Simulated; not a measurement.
# MgCl2: one molecule under many settings

Aim: run MgCl2 under a spread of inputs, and see what each costs and gives.

Method: the settings change from run to run; program: unnamed code, Gaussian basis.

## 1. The molecule

The geometry comes from an earlier relaxation with PBE0-D4 in a triple-zeta def2 set; it is a stationary point.

3 atoms, charge 0, spin multiplicity 1.

Atoms are counted from 1 here; the program's logs count them from 0.

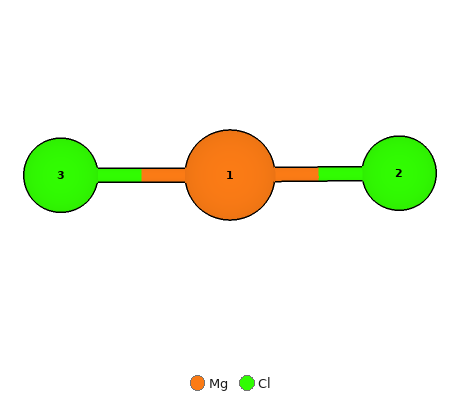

The structure; magnesium orange, chlorine green; atoms are numbered from 1 in the order of the file.

## 2. r2SCAN/STO-3G

The input, in.yaml:

```yaml
crystal:
  periodic: [false, false, false]
  atoms:
    - {symbol: Mg, position_ang: [-0.005885, -0.003393, -0.000099]}
    - {symbol: Cl, position_ang: [-0.013563, -0.018562, 2.168131]}
    - {symbol: Cl, position_ang: [0.019437, 0.021955, -2.168042]}
basis:
  gaussian: {orbitals: STO-3G}
hamiltonian: {xc: {name: r2SCAN}}
scf: {omitted_lower_state_checks: [starts]}
```

Command:

```bash
dft run in.yaml --threads 4 --pin off --events-out ev --progress --plain --max-ram 3916MiB
```

What it wrote:

```text
Functional definition: r2SCAN
  name "r2SCAN"
  cite "Furness, Kaplan, Ning, Perdew & Sun, J. Phys. Chem. Lett. 11, 8208 (2020) doi:10.1021/acs.jpclett.0c02405"
  cite "Furness, Kaplan, Ning, Perdew & Sun, J. Phys. Chem. Lett. 11, 9248 (2020) doi:10.1021/acs.jpclett.0c03077"
  parent r2scan
  parameter k0 = 0.174
  parameter k1 = 0.065
  parameter a1 = 4.9479
  exchange = r2scan_x(k0 = k0, k1 = k1, a1 = a1)
  correlation = r2scan_c
these checks for a lower state are left out or cut short: starts
268 factors; integrals over basis functions are off by at most 1.8e-4 eV
mean field evaluation 1: about -30150.2778 eV, gradient 2.7e1 eV
mean field evaluation 2: about -30150.5607 eV, gradient 2.6e1 eV
mean field evaluation 4: about -30153.0516 eV, gradient 1.1e-1 eV
mean field evaluation 8: about -30153.0538 eV, gradient 9.5e-4 eV
mean field -30153.05382833 eV, -1108.1042897173 hartree, gradient 2.1e-5 eV, S^2 0.000000; 0 other end points of the search recorded, 0 dependent functions left out
reference -30153.05383193 eV, -1108.1042898494 hartree; 23, 23 occupied and 4, 4 virtual orbitals, 268 factors
Total energy: -30153.05383193 eV, -1108.1042898494 hartree
Checks for a lower state left out: starts
```

Wall time 0.98 s (4 threads of Arm Neoverse V2, shared host).

## 3. wB97M-V/cc-pVTZ

This run has charge +1, multiplicity 2, density fitting with def2-universal-jkfit.

Edit in.yaml of step 2 so:

```diff
@@ -7,4 +7,6 @@
 basis:
-  gaussian: {orbitals: STO-3G}
-hamiltonian: {xc: {name: r2SCAN}}
+  gaussian: {orbitals: cc-pVTZ, fitting: {mean_field: def2-universal-jkfit}}
+total_charge: 1
+magnetization: {spin_polarized: true, initial_magnetization: 1}
+hamiltonian: {xc: {name: wB97M-V}}
 scf: {omitted_lower_state_checks: [starts]}
```

Launched as before.

What it wrote:

```text
Functional definition: wB97M-V
  name "wB97M-V"
  cite "Mardirossian & Head-Gordon, J. Chem. Phys. 144, 214110 (2016) doi:10.1063/1.4952647"
  cite "Becke, J. Chem. Phys. 107, 8554 (1997) doi:10.1063/1.475007"
  cite "Vydrov & Van Voorhis, J. Chem. Phys. 133, 244103 (2010) doi:10.1063/1.3521275"
  # Of w^i u^j: cxij and so on, Table III.
  parameter omega = 0.3/bohr
  parameter cx = 0.15
  parameter cx01 = 1.007
  parameter cx10 = 0.259
  parameter css00 = 0.443
  parameter css04 = -1.437
  parameter css10 = -4.535
  parameter css20 = -3.390
  parameter css43 = 4.278
  parameter cos00 = 1.000
  parameter cos10 = 1.358
  parameter cos20 = 2.924
  parameter cos21 = -8.812
  parameter cos60 = -1.390
  parameter cos61 = 9.142
  parameter b = 6.0
  parameter c = 0.01
  gx(w, u) = 1 - cx + cx01*u + cx10*w
  gss(w, u) = css00 + css04*u^4 + css10*w + css20*w^2 + css43*w^4*u^3
  gos(w, u) = cos00 + cos10*w + (cos20 + cos21*u)*w^2 + (cos60 + cos61*u)*w^6
  exchange = spin_sum(e_x_unif_sr(omega)*gx(b97_w, b97_u_x)) + cx*exact_x_sr(omega) + exact_x_lr(omega)
  correlation = spin_sum(e_c_pw_mod_same_spin*gss(b97_w, b97_u_same))
      + integral(e_c_pw_mod_opposite_spin*gos(b97_w_opposite, b97_u_opposite)) + vv10(b, c)
these checks for a lower state are left out or cut short: starts
368 factors; integrals over basis functions are off by at most 3.2e-1 eV
368 factors; integrals over basis functions are off by at most 8.1e-4 eV
mean field evaluation 1: about -30480.3651 eV, gradient 1.9e1 eV
mean field evaluation 2: about -30481.6747 eV, gradient 1.2e1 eV
mean field evaluation 4: about -30482.2204 eV, gradient 2.3e-1 eV
mean field evaluation 8: about -30482.2235 eV, gradient 2.0e-2 eV
mean field evaluation 16: about -30482.2235 eV, gradient 1.6e-4 eV
mean field -30482.22350616 eV, -1120.2010522582 hartree, gradient 5.8e-6 eV, S^2 0.757969; 0 other end points of the search recorded, 0 dependent functions left out
reference -30482.22356051 eV, -1120.2010542554 hartree; 23, 22 occupied and 79, 80 virtual orbitals, 368 factors
Total energy: -30482.22356051 eV, -1120.2010542554 hartree
Checks for a lower state left out: starts
```

Run time: 28 s. Hardware: 4 threads of Arm Neoverse V2, shared host.

⟨S²⟩ 0.758.

## 4. r2SCAN0/def2-mTZVP

This run has atoms shaken by 0.03 Å, D3(BJ) dispersion, the search for lower states set to off.

The input, in.yaml:

```yaml
crystal:
  periodic: [false, false, false]
  atoms:
    - {symbol: Mg, position_ang: [-0.043912, -0.035848, 0.010787]}
    - {symbol: Cl, position_ang: [-0.039023, -0.073843, 2.195309]}
    - {symbol: Cl, position_ang: [-0.043663, -0.012411, -2.142224]}
basis:
  gaussian: {orbitals: def2-mTZVP}
hamiltonian: {xc: {name: r2SCAN0}, dispersion: d3bj}
scf: {lower_state_search: off}
```

The command is unchanged.

What it wrote:

```text
Warning: the engine holds no damping parameters fitted to this dispersion correction and functional, so the run takes those fitted to r2scan0 beside the three-body term, which d3bj leaves out (hamiltonian.dispersion, under Limitations)
Functional definition: r2SCAN0
  name "r2SCAN0"
  cite "Bursch, Neugebauer, Ehlert & Grimme, J. Chem. Phys. 156, 134105 (2022) doi:10.1063/5.0086040"
  cite "Furness, Kaplan, Ning, Perdew & Sun, J. Phys. Chem. Lett. 11, 8208 (2020) doi:10.1021/acs.jpclett.0c02405"
  cite "Furness, Kaplan, Ning, Perdew & Sun, J. Phys. Chem. Lett. 11, 9248 (2020) doi:10.1021/acs.jpclett.0c03077"
  parent r2scan
  parameter a = 0.25
  parameter k0 = 0.174
  parameter k1 = 0.065
  parameter a1 = 4.9479
  exchange = (1 - a)*r2scan_x(k0 = k0, k1 = k1, a1 = a1) + a*exact_x
  correlation = r2scan_c
these checks for a lower state are left out or cut short: stability, starts, cluster_reference, orbital_swaps, neighbouring_geometries, increment
516 factors; integrals over basis functions are off by at most 4.5e-4 eV
mean field evaluation 1: about -30489.7469 eV, gradient 2.3e1 eV
mean field evaluation 2: about -30489.9721 eV, gradient 2.4e1 eV
mean field evaluation 4: about -30491.2753 eV, gradient 7.2e-1 eV
mean field evaluation 8: about -30491.3356 eV, gradient 7.3e-3 eV
mean field evaluation 16: about -30491.3356 eV, gradient 2.6e-6 eV
mean field -30491.33559009 eV, -1120.5359151662 hartree, gradient 2.6e-6 eV, S^2 0.000000; 0 other end points of the search recorded, 0 dependent functions left out
reference -30491.33560203 eV, -1120.5359156050 hartree; 23, 23 occupied and 35, 35 virtual orbitals, 516 factors
Total energy: -30491.35738467 eV, -1120.5367161023 hartree
Checks for a lower state left out: stability, starts, cluster_reference, orbital_swaps, neighbouring_geometries, increment
```

It took 0.6 s on 4 threads of Arm Neoverse V2, shared host.

## 5. CAM-B3LYP/pcseg-2

The input, in.yaml:

```yaml
crystal:
  periodic: [false, false, false]
  atoms:
    - {symbol: Mg, position_ang: [-0.005885, -0.003393, -0.000099]}
    - {symbol: Cl, position_ang: [-0.013563, -0.018562, 2.168131]}
    - {symbol: Cl, position_ang: [0.019437, 0.021955, -2.168042]}
basis:
  gaussian: {orbitals: pcseg-2}
hamiltonian: {xc: {name: CAM-B3LYP}}
scf: {omitted_lower_state_checks: [starts]}
output: {forces: true}
```

Launched as before.

What it wrote:

```text
Functional definition: CAM-B3LYP
  name "CAM-B3LYP"
  cite "Yanai, Tew & Handy, Chem. Phys. Lett. 393, 51 (2004) doi:10.1016/j.cplett.2004.06.011"
  cite "Iikura, Tsuneda, Yanai & Hirao, J. Chem. Phys. 115, 3540 (2001) doi:10.1063/1.1383587"
  cite "Becke, Phys. Rev. A 38, 3098 (1988) doi:10.1103/PhysRevA.38.3098"
  cite "Lee, Yang & Parr, Phys. Rev. B 37, 785 (1988) doi:10.1103/PhysRevB.37.785"
  cite "Vosko, Wilk & Nusair, Can. J. Phys. 58, 1200 (1980) doi:10.1139/p80-159"
  parameter alpha = 0.19
  parameter beta = 0.46
  parameter omega = 0.33/bohr
  parameter ac = 0.81
  # Exact exchange under (alpha + beta erf(omega r))/r, Becke's under what is left of 1/r.
  exchange = (1 - alpha - beta)*b88_x + beta*b88_x_sr(omega) + alpha*exact_x + beta*exact_x_lr(omega)
  correlation = (1 - ac)*vwn5_c + ac*lyp_c
these checks for a lower state are left out or cut short: starts
763 factors; their error is unknown
155 factors; integrals over basis functions are off by at most 2.3e-5 eV
mean field evaluation 1: about -30494.4967 eV, gradient 2.3e1 eV
mean field evaluation 2: about -30495.0234 eV, gradient 2.2e1 eV
mean field evaluation 4: about -30496.0584 eV, gradient 2.1e-1 eV
mean field evaluation 8: about -30496.2043 eV, gradient 1.7e-2 eV
mean field -30496.20428108 eV, -1120.7148362601 hartree, gradient 8.1e-6 eV, S^2 0.000000; 0 other end points of the search recorded, 0 dependent functions left out
the calculation of the forces begins
reference -30496.20438683 eV, -1120.7148401461 hartree; 23, 23 occupied and 64, 64 virtual orbitals, 763 factors
Total energy: -30496.20438683 eV, -1120.7148401461 hartree
Atom 0 at    -0.005885    -0.003393    -0.000099 Å, force     0.007042     0.004059     0.000833 eV/Å
Atom 1 at    -0.013563    -0.018562     2.168131 Å, force    -0.003441    -0.001930    -0.011155 eV/Å
Atom 2 at     0.019437     0.021955    -2.168042 Å, force    -0.003601    -0.002129     0.010322 eV/Å
Dipole moment:    -0.009577    -0.005525    -0.000176 e Å
Checks for a lower state left out: starts
```

It took 0.65 s on 4 threads of Arm Neoverse V2, shared host.

Largest force 0.012 eV/Å, dipole 0.05 D.

## 6. All runs side by side

| level | charge | multiplicity | geometry | functions | energy (eV) | time |
| --- | --- | --- | --- | --- | --- | --- |
| r2SCAN/STO-3G | 0 | 1 | relaxed | 27 | -30153.054 | 0.98 s |
| wB97M-V/cc-pVTZ | 1 | 2 | relaxed | 102 | -30482.224 | 28 s |
| r2SCAN0/def2-mTZVP | 0 | 1 | shaken | 58 | -30491.357 | 0.6 s |
| CAM-B3LYP/pcseg-2 | 0 | 1 | relaxed | 87 | -30496.204 | 0.65 s |

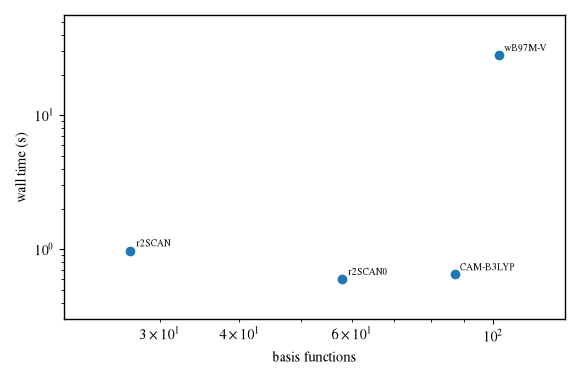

Wall time against the number of basis functions (shared host).

## 7. Outcome

| quantity | value |
| --- | --- |
| runs | 4 |
| quickest | r2SCAN0/def2-mTZVP, 0.6 s |
| slowest | wB97M-V/cc-pVTZ, 28 s |
| spread of total energies, same state and geometry | 343.2 eV |

wB97M-V/cc-pVTZ took 47 times as long as r2SCAN0/def2-mTZVP. The jobs differ in tasks and options as well as level. Total energies at one charge and spin differ by 343 eV between levels, so only differences within one level mean anything. At the PBE0-D4/def2-TZVP geometry and in the same state, the sound runs without point charges leave forces up to 0.01 eV/Å (CAM-B3LYP/pcseg-2).
